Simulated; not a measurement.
# Formation energy and levels of the interstitial Mg_i (void) in LiF (Fm-3m)

Charge states of Mg_i (void) in LiF (Fm-3m), set against the band edges. Model: a cell of 54 host atoms with 1 Mg put in.

Program: an electronic-structure code. Level of theory: place-levels on PBEsol runs: charge-transition levels and formation energies with image-charge correction and potential alignment at the atomic sites; PAW set soft_1. Results are calculated unless marked as measured.

### 1. The structure

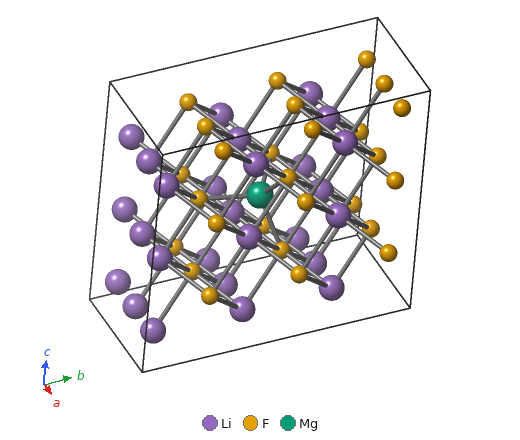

The cell as given, slightly off an axis (lithium purple, fluorine orange, magnesium teal). Bonds to atoms that aren't drawn are left out.

The cell holds 55 atoms: 27 Li, 27 F and 1 Mg. Cell: a = 8.499 Å, b = 8.499 Å, c = 8.499 Å, α = 60.0°, β = 60.0°, γ = 60.0°. It derives from LiF (space group Fm-3m). Nearest the centre at fractional (0.083, 0.750, 0.750): Mg55 at 0.00 Å, Li17 at 1.73 Å, F54 at 1.73 Å, F16 at 1.73 Å, F12 at 1.73 Å, Li5 at 1.73 Å, Li13 at 1.73 Å, Li35 at 1.73 Å.

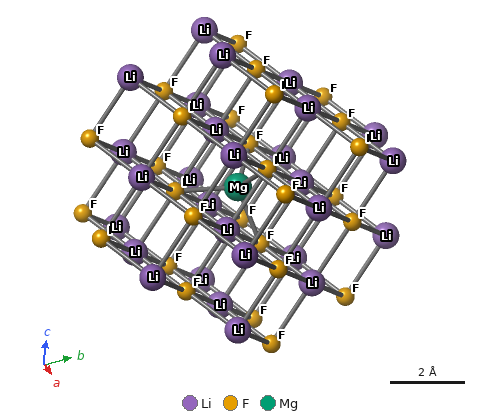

The atoms within 5 Å of the centre.

Known beforehand: the electronic dielectric constant, 2.09, and the static one, 9.46, from a response run on this crystal (DFPT, PBEsol) at that run's own cell.

The cell's shortest repeat is 8.5 Å.

### 2. Charge states

A transition level is the Fermi level at which two charge states cost the same, so each charge needs its own total energy, at its own relaxed structure.

Random displacements of about 0.05 Å break the site symmetry at the start, so that the relaxation can reach a distorted minimum if there is one. Forces are taken at one point at (¼, ¼, ¼). The cell holds 1 electron fewer than the neutral one, with a uniform background that keeps it neutral on the whole. The electron count is odd, so at least one spin is unpaired; this run locks the moment at 1 μB.

The sampling was tested on the host first: at the k-points planned (1x1x1 shifted 0.25 0.25 0.25) its energy lies 0.006 eV an atom from the dense-mesh value, under the bound of 0.02 eV set for this test; that bounds the host's error, not the defect's.

One state's input; the others differ in charge, spin, start and seed, and in occupations where the table says so.

qp1_M1.relax/input.yaml

```yaml
crystal:
  lattice:
    - [0.0, 6.00988155, 6.00988155]
    - [6.00988155, 0.0, 6.00988155]
    - [6.00988155, 6.00988155, 0.0]
  atoms:
    - { symbol: Li, position: [0.0, 0.0, 0.0] }
    - { symbol: F, position: [0.16666667, 0.16666667, 0.16666667] }
    - { symbol: Li, position: [0.0, 0.0, 0.33333333] }
[... 1 atom line left out ...]
    - { symbol: Li, position: [0.0, 0.0, 0.66666667] }
[... 1 atom line left out ...]
    - { symbol: Li, position: [0.0, 0.33333333, 0.0] }
[... 2 atom lines left out ...]
    - { symbol: F, position: [0.16666667, 0.5, 0.5] }
[... 1 atom line left out ...]
    - { symbol: F, position: [0.16666667, 0.5, 0.83333333] }
    - { symbol: Li, position: [0.0, 0.66666667, 0.0] }
[... 2 atom lines left out ...]
    - { symbol: F, position: [0.16666667, 0.83333333, 0.5] }
    - { symbol: Li, position: [0.0, 0.66666667, 0.66666667] }
    - { symbol: F, position: [0.16666667, 0.83333333, 0.83333333] }
[... 10 atom lines left out ...]
    - { symbol: Li, position: [0.33333333, 0.33333333, 0.66666667] }
[... 5 atom lines left out ...]
    - { symbol: Li, position: [0.33333333, 0.66666667, 0.66666667] }
[... 1 atom line left out ...]
    - { symbol: Li, position: [0.66666667, 0.0, 0.0] }
[... 2 atom lines left out ...]
    - { symbol: F, position: [0.83333333, 0.16666667, 0.5] }
    - { symbol: Li, position: [0.66666667, 0.0, 0.66666667] }
[... 2 atom lines left out ...]
    - { symbol: F, position: [0.83333333, 0.5, 0.16666667] }
[... 3 atom lines left out ...]
    - { symbol: F, position: [0.83333333, 0.5, 0.83333333] }
    - { symbol: Li, position: [0.66666667, 0.66666667, 0.0] }
[... 2 atom lines left out ...]
    - { symbol: F, position: [0.83333333, 0.83333333, 0.5] }
[... 1 atom line left out ...]
    - { symbol: F, position: [0.83333333, 0.83333333, 0.83333333] }
    - { symbol: Mg, position: [0.083333, 0.75, 0.75] }
  host:
    repeats: [3, 3, 3]
    atoms:
      - { symbol: Li, position: [0.0, 0.0, 0.0] }
      - { symbol: F, position: [0.5, 0.5, 0.5] }
total_charge: 1
basis:
  ecutwfc: 420
  xc_grid: 2
hamiltonian:
  xc: pbesol
  pseudopotentials: { kind: paw, paw: { folder: soft_1 }, xc_functional: pbe }
kpoints:
  mp_grid: { grid: [1, 1, 1], shift: [0.25, 0.25, 0.25] }
magnetization:
  spin_polarized: true
  initial_magnetization: 1
  spin_locking: { lock_magnetization: hard }
scf:
  occupations: { method: fixed }
  max_iter: 60
output:
  forces: true
  charged_corrections:
    epsilon: 2.09
    static_epsilon: 9.46
    defect_position: [0.083333, 0.75, 0.75]
relax:
  f_tol: 0.02
  max_steps: 80
  random_displacement: { amplitude: 0.05, seed: 1392 }
checkpoint:
  write: "../qp1_M1.relax.run"
  compress: false
  write_wavefunctions: true
  write_every: 100000
```

Started as:

```console
$ dft run input.yaml --threads 4 --pin off --max-ram 7536MiB --backend cpu --events-out ev --progress --plain --runs-dir out
```

Defect states can disperse in a cell of this size, so the energy is taken again at a 2×2×2 shifted mesh, on the relaxed structure.

The run of this state that the levels use, under PBEsol:

qp1_M1.point/input.yaml

```yaml
crystal:
  checkpoint: "../qp1_M1.relax.run"
  host: checkpoint
total_charge: 1
basis:
  ecutwfc: 420
  xc_grid: 2
hamiltonian:
  xc: pbesol
  pseudopotentials: { kind: paw, paw: { folder: soft_1 }, xc_functional: pbe }
kpoints:
  mp_grid: { grid: [2, 2, 2], shift: [0.5, 0.5, 0.5] }
magnetization:
  spin_polarized: true
  initial_magnetization: 1
  spin_locking: { lock_magnetization: hard }
scf:
  occupations: { method: fermi_dirac, width: 0.01 }
  max_iter: 60
output:
  forces: true
  eigenvalues: true
  charged_corrections:
    epsilon: 2.09
    static_epsilon: 9.46
    defect_position: [0.083333, 0.75, 0.75]
  eigenstates: { localisation: true }
  populations: true
  efg: {}
checkpoint:
  read: "../qp1_M1.relax.run"
  write: "../qp1_M1.point.run"
  compress: false
  write_wavefunctions: false
  write_every: 100000
```

Relaxations under PBEsol at one point at (¼, ¼, ¼); times on 4 threads of Arm Neoverse V2, shared host:

```tsv
charge	moment (μB)	occupations	outcome	steps	largest displacement against the far atoms (Å)	time
0	0	fixed	converged	19	1.63	53 s
+1	1	fixed	converged	32	2.08	3.1 min
+2	0	fixed	converged	6	0.67	18 s
```

Single points under PBEsol at a 2×2×2 shifted mesh; times on 4 threads of Arm Neoverse V2, shared host:

```tsv
charge	moment (μB)	occupations	outcome	time
0	0	fermi-dirac	converged	21 s
+1	1	fermi-dirac	converged	49 s
+2	0	fermi-dirac	converged	22 s
```

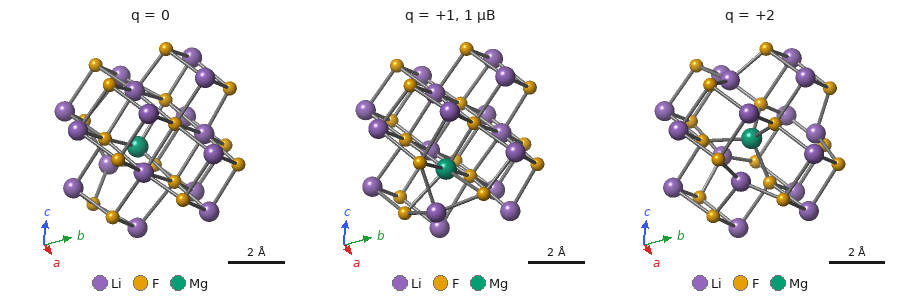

The structures near the centre after relaxation with PBEsol, by charge.

Distances (Å) from Mg55 to the nearest atoms after relaxation with PBEsol:

```tsv
charge	moment (μB)	1.	2.	3.	4.	5.	6.
0	0	F 1.95	F 1.95	F 1.95	Li 2.26	Li 2.53	Li 2.53
+1	1	F 1.96	F 1.97	F 1.97	F 2.12	F 2.18	F 2.18
+2	0	F 1.81	F 1.81	F 1.82	F 1.82	Li 2.37	Li 2.37
```

### 3. place-levels, PBEsol

A charged cell interacts with its images and the background, and its potential has another zero than the host's. place-levels removes the first by a point-charge model, screened by the static dielectric constant since the ions have relaxed around the charge, and the second by comparing potentials at atoms far from the defect.

The host is a run of the defect-free crystal in the same cutoffs, grids and k-points, so that basis and sampling errors cancel in part in the differences. The host is run in a cell of 2 atoms on a matching mesh. Its band edges are searched through the zone by a band path, so the gap is smaller than, or equal to, that on the mesh. Chemical potentials are energies per atom of Mg (hcp), run with the same functional and cutoff.

levels.point.yaml

```yaml
host:
  run: host.point.run
states: [q0.point.run, qp1_M1.point.run, qp2.point.run]
geometry_from:
  q0.point.run: q0.relax.run
  qp1_M1.point.run: qp1_M1.relax.run
  qp2.point.run: qp2.relax.run
chemical_potentials:
  Mg:
    energy: -1912.054729
    dataset: "<sha256 of the dataset>"
epsilon: 2.09
static_epsilon: 9.46
vertical:
  - { from: qp1_M1.point.run, to: qp1_M1.point_neutral.run }
  - { from: qp2.point.run, to: qp2.point_neutral.run }
```

Started as:

```console
$ dft place-levels levels.point.yaml -- --threads 4 --pin off --max-ram 7536MiB
```

Numbers of over 12 decimals in the logs are rounded to 6 here.

Log:

```text
[... repeated set-up lines and file paths are left out, and long positions are rounded to six places ...]
(+2/+1) 5.799 eV above the valence edge, 3.259 eV under the conduction edge
(+1/0) 7.481 eV above the valence edge, 1.577 eV under the conduction edge
formation energy of charge +2: -5.386 eV with the Fermi level at the valence edge
formation energy of charge +1: +0.412 eV with the Fermi level at the valence edge
formation energy of charge 0: +7.893 eV with the Fermi level at the valence edge
vertical +1 to 0: no energy, since no alignment is typed
  the change from vertical[0].from (qp1_M1.point.run) to vertical[0].to (qp1_M1.point_neutral.run): by its potential at epsilon 2.09 it stands at 0.419 0.701 0.504, with an rms radius of about 2.5 Å (1.6 1.4 1.5 Å across the planes of the cell's vectors); [...]
vertical +2 to 0: no energy, since no alignment is typed
  the change from vertical[1].from (qp2.point.run) to vertical[1].to (qp2.point_neutral.run): by its potential at epsilon 2.09 it stands at 0.087 0.748 0.748, with an rms radius of about 2.3 Å (1.3 1.3 1.3 Å across the planes of the cell's vectors); [...]
  edges by pbesol, gap 9.057 eV; the host is sampled to repeats of 17.00 Å
  the defect's cells are sampled to repeats of 17.00 Å, like sampling
  charge +2: -29096.5885 eV with its correction of +2.077 eV, at epsilon 9.46, aligned at sites: +0.4577 eV, mean over 22 atomic sites at or beyond 4.25 Å from the defect at [0.0833, 0.7500, 0.7500], with +0.000000 for the charge's moments and without [...]
  charge +1: -29089.7932 eV with its correction of +0.656 eV, at epsilon 9.46, aligned at sites: +0.3658 eV, mean over 22 atomic sites at or beyond 4.25 Å from the defect at [0.0833, 0.7500, 0.7500], with +0.000000 for the charge's moments and without [...]
  charge 0: +0.000 eV for its dipole among its images, +0.000 omitted
  of states[2] (qp2.point.run): it parts from the run at its places by a charge that spreads by about 1.3 Å along one vector (1.2 Å or more is wide), by its potential at epsilon 2.09, taken for that of held ions (one typed too small widens it), where the cell [...]
  of states[1] (qp1_M1.point.run): it parts from the run at its places by a charge that spreads by about 1.6 Å along one vector (1.2 Å or more is wide), by its potential at epsilon 2.09, taken for that of held ions (one typed too small widens it), where the [...]
  of states[0] (q0.point.run): its alignment with the host at atomic sites is doubtful: the mean over the far sites moves by -0.1303 eV from their farther parts to their nearer, more than 0.05 eV. [...]
  of vertical[0].from (qp1_M1.point.run): it parts from the run at its places by a charge that spreads by about 1.6 Å along one vector (1.2 Å or more is wide), by its potential at epsilon 2.09, taken for that of held ions (one typed too small widens it), [...]
  of vertical[1].from (qp2.point.run): it parts from the run at its places by a charge that spreads by about 1.3 Å along one vector (1.2 Å or more is wide), by its potential at epsilon 2.09, taken for that of held ions (one typed too small widens it), where [...]
```

It took 0.26 s on 4 threads of Arm Neoverse V2, shared host.

Levels between the charges placed, in eV above the valence top:

```tsv
	gap (eV)	(+2/+1)	(+1/0)
PBEsol	9.06	5.80	7.48
```

Corrections by state:

```tsv
charge	moment (μB)	image terms and alignment (eV)	band filling (eV)	ε used	over the lowest of its charge, as the program ranks them, band filling apart (eV)
+2	0.0	2.077	-	9.46	0.000
+1	1.0	0.656	-	9.46	0.000
0	0.0	0.000	-	-	0.000
```

The charged structures listed were also run neutral, and place-levels reads from each pair, by the potential or the spins, how wide the charge is by which they differ; that can be the carrier of either run.

```tsv
charge	rms radius (Å)	spread where it is widest against the cell (Å)	wide from (Å)	reading
+2	2.3	1.33	1.20	wide
+1	2.5	1.55	1.20	wide
```

The neutral runs of these pairs need not share the spin of the lowest neutral state, and very wide values only mean spread over the cell.

From the program's caveats on the states, each cut to its opening words:

- charge +2: it parts from the run at its places by a charge that spreads by about 1.3 Å along one vector (1.2 Å or more is wide), by its potential at epsilon 2.09, taken [...]
- charge +2: its alignment with the host at atomic sites is doubtful: the mean over the far sites moves by -0.1270 eV from their farther parts to their nearer, more than [...]
- charge +1 (1 μB): it parts from the run at its places by a charge that spreads by about 1.6 Å along one vector (1.2 Å or more is wide), by its potential at epsilon 2.09, taken [...]
- charge +1 (1 μB): its alignment with the host at atomic sites is doubtful: a part of the defect, Li at [0.6253, 0.5831, 0.5424], stands 3.77 Å off the defect's place or the [...]
- charge 0: its alignment with the host at atomic sites is doubtful: the mean over the far sites moves by -0.1303 eV from their farther parts to their nearer, more than [...]

Chemical potentials of the elements' reference phases, run alike. Formation energy by charge state (elemental references; gap 9.06 eV):

```tsv
charge	at valence top (eV)	at conduction bottom (eV)	correction included (eV)
+2	-5.39	12.73	2.08
+1	0.41	9.47	0.66
0	7.89	7.89	0.00
```

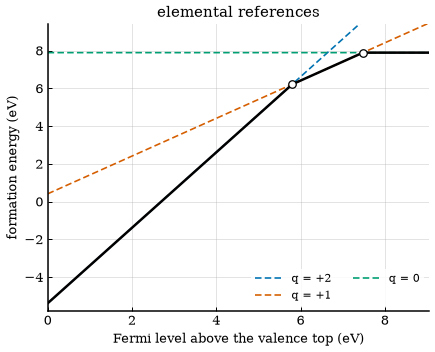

Formation energy against Fermi level; the thick line follows the lowest charge state and circles mark the transition levels.

Charge transition levels, in eV, zero at the valence-band top of the host:

```tsv
	conduction bottom	valence top
Mg_i (void)	9.06	0.00
```

```tsv
	level	energy (eV)
Mg_i (void)	(+2/+1)	5.80
Mg_i (void)	(+1/0)	7.48
```

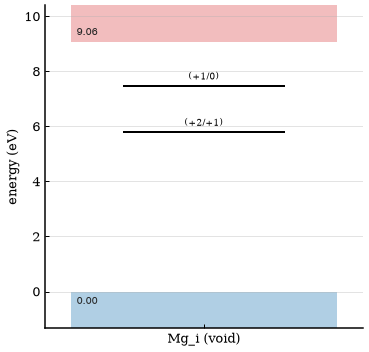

Charge transition levels. Shaded: valence and conduction bands.

### 4. Effect of the sampling

The relaxations' own energies give the levels at their sampling, for comparison.

levels.relax_mesh.yaml

```yaml
host:
  run: host.relax.run
states: [q0.relax.run, qp1_M1.relax.run, qp2.relax.run]
chemical_potentials:
  Mg:
    energy: -1912.054729
    dataset: "<sha256 of the dataset>"
```

Started as:

```console
$ dft place-levels levels.relax_mesh.yaml -- --threads 4 --pin off --max-ram 7536MiB
```

Log:

```text
(+2/+1) 5.693 eV above the valence edge, 3.356 eV under the conduction edge
(+1/0) 7.407 eV above the valence edge, 1.641 eV under the conduction edge
formation energy of charge +2: -5.368 eV with the Fermi level at the valence edge
formation energy of charge +1: +0.325 eV with the Fermi level at the valence edge
formation energy of charge 0: +7.732 eV with the Fermi level at the valence edge
  edges by pbesol, gap 9.049 eV; the host is sampled to repeats of 8.50 Å
[... the lines on each state left out ...]
```

Wall time 0.09 s (4 threads).

Levels between neighbouring charges, in eV above the valence top:

```tsv
	gap (eV)	(+2/+1)	(+1/0)
one point at (¼, ¼, ¼)	9.05	5.69	7.41
a 2×2×2 shifted mesh	9.06	5.80	7.48
```

Going from one point at (¼, ¼, ¼) to a 2×2×2 shifted mesh moves the levels that carry no band-filling term by up to 0.11 eV and formation energies against the elements by up to 0.16 eV.

### 5. What came out

```json
{"gap of the host": "9.06 eV (PBEsol)", "level (plus 2/plus 1)": "5.80 eV above the valence top", "level (plus 1/0)": "7.48 eV above the valence top", "lowest of the charges placed, just above the valence top (0.02 eV)": "+2", "lowest of the charges placed, just below the conduction bottom (0.02 eV)": "0", "lowest formation energy at mid-gap of the charges run, elemental references": "3.67 eV"}
```

What this shows: Of the charges placed (0, +1 and +2), the lowest changes at 5.80 eV (+2/+1) and 7.48 eV (+1/0) above the valence top, in a gap of 9.06 eV. Charges above +2 and below 0 were not placed, so these runs say nothing of levels that involve them. States placed: +2 at 0 μB; +1 at 1 μB; 0 at 0 μB. Other spin states or structures, where not listed, weren't placed. Corrections reach 2.1 eV, so the cell is small for these charges and their levels are rough. At charge 0 and +1 the atom put in ends up to 1.5 Å from its starting place, so the name tells the start alone and the levels can join different sites. Mg is taken at its element; compounds, which aren't counted here, bound the chemical potentials and would shift these formation energies. Going from one point at (¼, ¼, ¼) to a 2×2×2 shifted mesh moves the levels that carry no band-filling term by up to 0.11 eV and formation energies against the elements by up to 0.16 eV. The program doubts the alignment of potentials for at least one state, a sign that the cell is small. Keep in mind: the images are only 8.5 Å apart; PBEsol makes the gap too small and tends to spread out bound carriers; where a gas molecule sets a chemical potential or the host's formation energy, its binding is uncorrected.

[Logs are printed without paths, hosts, clocks, repeated set-up lines and the standing remarks that a program may print on its own settings, such as how far it seeks lower states.]

[Hosts, paths, dates, database ids (printed as entryN), source tags and the programs' standing remarks are cut or masked in the printed files.]

[Where a table of states has a column of steps, it counts the stored structures, which are thinned; the runs took as many ionic steps or more.]

[A defect's name tells the site on which it was built; relaxed atoms can leave that site.]

[For some hosts the program warned that the k-mesh of the response run may be too coarse for force constants and the static dielectric constant; such warnings are not shown here.]
